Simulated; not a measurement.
# TlNiF3: exchange against the Hubbard U, a fit and a prediction

One exchange coupling of TlNiF3 was computed for several values of U. Fit a simple law to all rows but one, and predict the row left out.

Program: an electronic-structure code. Level of theory: LDA with U = 6 eV on Ni d; plane-wave spin-polarised DFT, collinear, default PAW files, exchange couplings from one run's states. Results are calculated unless marked as measured.

**1. The structure**

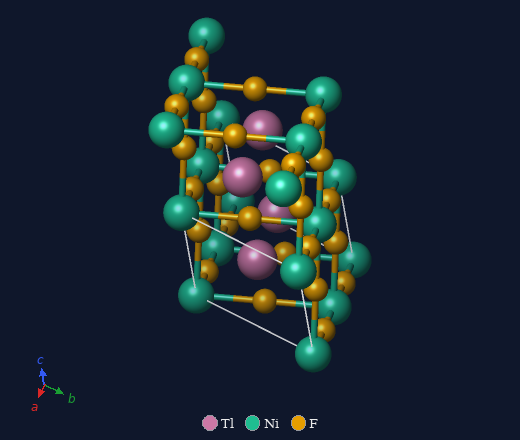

Start, viewed slightly off an axis; thallium pink, nickel teal, fluorine orange. 1×1×2 cells are drawn. Some periodic images of atoms are drawn too.

**2. The reference run**

The input, input.yaml:

```yaml
crystal:
  lattice:
    - [8.1747150466, 0.0, 0.0]
    - [4.0873575233, 4.0873575233, 0.0]
    - [4.0873575233, 0.0, 4.0873575233]
  atoms:
    - { symbol: Tl, position: [0.75, 0.5, 0.5] }
    - { symbol: Tl, position: [0.25, 0.5, 0.5] }
    - { symbol: Ni, position: [0.0, 0.0, 0.0], spin: 1.7 }
    - { symbol: Ni, position: [0.5, 0.0, 0.0], spin: -1.7 }
    - { symbol: F, position: [0.25, 0.0, 0.0] }
    - { symbol: F, position: [0.75, 0.0, 0.0] }
    - { symbol: F, position: [0.75, 0.5, 0.0] }
    - { symbol: F, position: [0.25, 0.5, 0.0] }
    - { symbol: F, position: [0.75, 0.0, 0.5] }
    - { symbol: F, position: [0.25, 0.0, 0.5] }
magnetization:
  spin_polarized: true
kpoints:
  mp_grid: { grid: [4, 8, 8] }
  band_path:
    path:
      - [0.0, 0.0, 0.0]
      - [0.0, 0.5, 0.0]
      - [0.25, 0.625, 0.25]
      - [0.75, 0.75, 0.375]
      - [0.0, 0.0, 0.0]
      - [0.5, 0.5, 0.5]
      - [0.5, 0.75, 0.25]
    npoints: 11
hamiltonian:
  xc: lda
  hubbard:
    sites: [{ species: Ni, l: d, u_eff: 6.0, starting_ns: occupation_matrices }]
    projectors: ortho-atomic
scf:
  occupations: { method: fermi_dirac, width: 0.05 }
  lower_state_search: "off"
output:
  write_bands: true
  eigenstates:
    nscf_kmesh: { grid: [4, 8, 8] }
    top_band: c104
    exchange_couplings: { magnetic: [{ species: Ni }] }
checkpoint:
  read: ground.run
```

Launch:

```console
$ dft run input.yaml --threads 4 --pin off --max-ram 8192MiB --backend cpu --events-out ev --progress --plain --runs-dir out
```

Numbers of over 12 decimals in the logs are rounded to 6 here.

Output:

```text
[...]
k-point 0 ↑: bands = [... 48 lower, 4.4628, 4.4628, 4.4628, 4.6999, 9.8682, 9.8682, 12.5194, 13.4394, ... 9 higher]
  k-point 1 ↑: bands = [... 48 lower, 4.4245, 4.4686, 4.5789, 5.0801, 9.7912, 9.8683, 12.4897, 13.1070, ... 9 higher]
  k-point 2 ↑: bands = [... 48 lower, 4.4701, 4.4834, 5.2616, 5.7199, 9.6015, 9.8687, 11.9146, 12.5210, ... 9 higher]
  k-point 18 ↓: bands = [... 48 lower, 4.6593, 4.6593, 6.0408, 6.0712, 9.6809, 9.6809, 11.7907, 11.8323, ... 9 higher]
Occupation matrices written to <dir>
[key lines of the parts left out:]
SCF converged after 14 iterations
Magnetization: 0.0000 μB (52.0000 up, 52.0000 down)
Free energy (F): -38600.050162 eV
Fermi energy:    7.874705 eV
```

Elapsed: 4.3 min, on 4 threads of Arm Neoverse V1, shared host; peak memory 2.1 GiB.

The state is antiferromagnetic, the couplings are taken by the formula for constrained moments, and E = −Σ J_ij e_i·e_j over ordered pairs of unit vectors. The series follows the Ni–Ni pairs at 4.09 Å that are the strongest in this run. The other runs read the same saved state with another U_eff and converge it again.

**3. The series**

| U (eV) | J (meV) | mean-field temperature (K) | largest moment (μB) | cheapest rotation on the mesh | gap |
| --- | --- | --- | --- | --- | --- |
| 3 | -9.14 | 418 | 1.64 | not negative | open |
| 4.5 | ? | ? | ? | ? | ? |
| 6 | -5.409 | 245 | 1.72 | not negative | open |
| 7.5 | -4.119 | 186 | 1.75 | not negative | open |
| 9 | -3.12 | 140 | 1.77 | not negative | open |

The cheapest rotation is the lowest energy of a small turn of the moments; a negative one marks a state that is not the lowest by its couplings. Wanted: J at U = 4.5 eV.

**4. The fit**

As a first guess: antiferromagnetic exchange by virtual hops, direct or through an anion, goes as t²/(U + Δ) in its simplest form, with a hopping t and an offset Δ that U does not change. Then 1/|J| is a straight line in U: 1/|J| = a + b U.

| x = U | y = 1/\|J\| | x − x̄ | y − ȳ | fit |
| --- | --- | --- | --- | --- |
| 3 | 0.1094 | -3.38 | -0.105 | 0.09853 |
| 6 | 0.1849 | -0.375 | -0.0295 | 0.2015 |
| 7.5 | 0.2428 | 1.12 | 0.0284 | 0.2530 |
| 9 | 0.3205 | 2.62 | 0.106 | 0.3045 |

With x̄ = 6.375 and ȳ = 0.2144, least squares gives b = Σ(x − x̄)(y − ȳ)/Σ(x − x̄)² = 0.03433 and a = ȳ − b x̄ = -0.004464. At x = 4.5 the line gives y = 0.1500, so J = -6.67 meV.

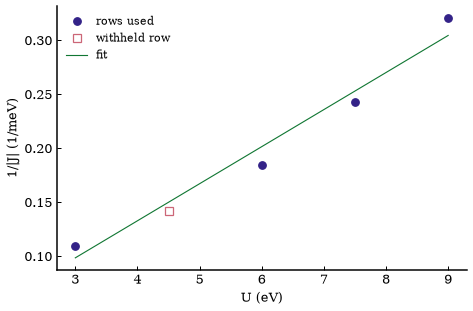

The straight-line fit, with the withheld run beside it.

**5. Summary of results**

| Property | Result |
| --- | --- |
| J predicted by the fit | -6.67 meV |
| J of the withheld run | -7.06 meV |
| mean-field temperature of the withheld run | 321 K |
| largest moment of the withheld run | 1.69 μB |
| its cheapest rotation and gap | not negative, open |

In words: The fit predicts -6.67 meV, and the withheld run gave -7.06 meV: a miss of 5.5 %. The line holds the rows used within 12 % of J, so the simple law is only rough over this range. No offset Δ is read from this fit.

To bear in mind: Temperatures are mean-field values for classical spins, which lie above the model's own transition. Against total energies, these couplings put the other orders at 20 meV («antiferro q=(0,1/2,1/2) +−», self-consistent 21), 42 meV («antiferro q=(0,0,1/2) +−», self-consistent 44) and 65 meV («ferro +», self-consistent 69) a magnetic atom above «antiferro q=(1/2,1/2,1/2) +−» (free energies at a smearing of 0.05 eV; pairs out to 10.0 Å, the last 1 Å of which moves the sums by up to 0.048 meV; q in fractions of the reciprocal vectors of the smallest cell). The cell is a computed entry of a database, at its computed volume; whether it is the phase that this substance takes at low temperature was not checked, so the results belong to this structure alone. The program's own search for lower states was off in the run that this rests on.

[Logs and program files are shortened in this print: banners, set-up blocks, solver, clock and traceback lines can be left out without a mark of their own.]

[Logs are printed without paths, hosts, clocks, repeated set-up lines and the standing remarks that a program may print on its own settings, such as how far it seeks lower states.]

[Hosts, paths, dates, database ids (printed as entryN), source tags and the programs' standing remarks are cut or masked in the printed files.]

[Where a cell is said to come from a database of computed structures, the database is the Materials Project.]
